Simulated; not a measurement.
# ¹³⁷Ba MAS NMR of BaTiO₃ at two fields

BaTiO₃ in the tetragonal space group P4/mmm. The field gradients at the nuclei come from a PBEsol calculation by the program. ¹³⁷Ba has spin 3/2. Drawn is its central transition under fast spinning, to second order in the quadrupolar coupling, with 0.25 ppm of broadening; dotted lines mark the isotropic shift.

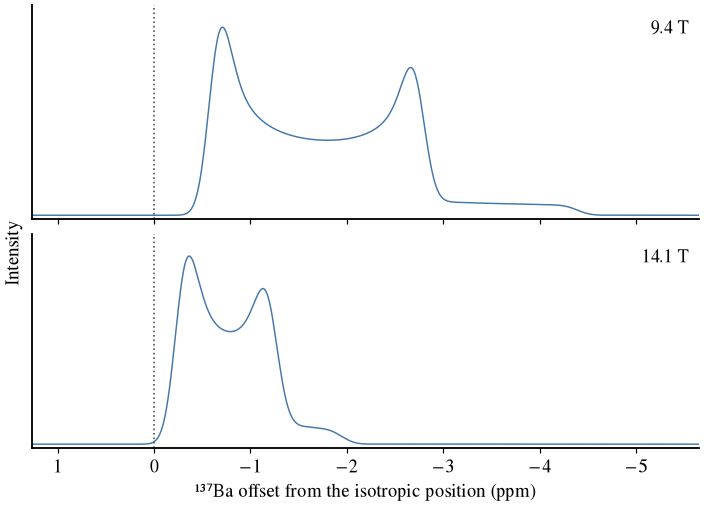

| site | neighbours | atoms in the computed cell | C_Q (MHz) | η |
| --- | --- | --- | --- | --- |
| Ba | 12 O at 2.83 to 2.83 Å | 1 | 0.38 | 0.00 |

One site gives one such line: its steps and horns come from crystallites in all orientations, not from several sites. The second-order effect pulls the line to the right of its isotropic position, the centre of gravity of Ba by 1.8 ppm at 9.4 T and by 0.8 ppm at 14.1 T. In ppm it falls with the square of the field, so the width shrinks by the same factor, 2.2. NMR of BaTiO₃ has been measured on another structure (P4mm).

Cost of the run (SCF and fields at the nuclei, PBEsol, BaTiO3, 5 atoms, k-mesh 7×7×7, cutoff 420 eV): 1.3 s of wall time on 4 threads of Arm Neoverse V1, shared host.
